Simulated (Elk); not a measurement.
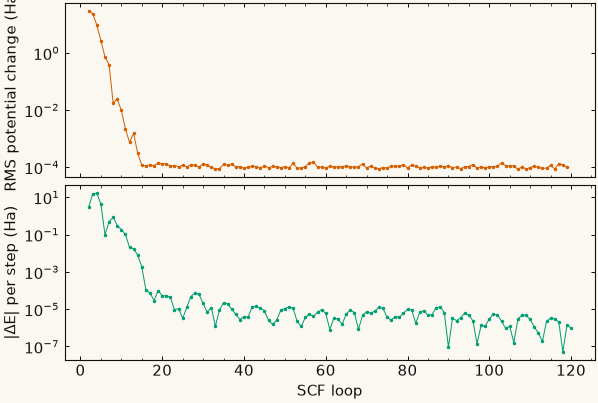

The plot shows the SCF loops of a calculation: RMS potential change, step-to-step change of the total energy. The target for the potential change is 10⁻⁶ Ha, and the program also tests an averaged energy change.

The run: PdRh (R-3m, 2 atoms in the cell), by Elk 11.2.3, patched build, DFT, PBE, all-electron APW+lo, Dirac cores, scalar-relativistic bands; R·Gmax 8, smearing of 0.054 eV, 14×14×14 k-mesh.
Setting under test: finite nucleus.

Q: How did this run end?

A: The run gave up at step 120 without converging. The potential change stalls around 10⁻⁴ from about step 15 on.

Run time: the Elk run behind this (2 atoms in its input) lasted 6.9 min of wall time on one thread (processor not recorded).
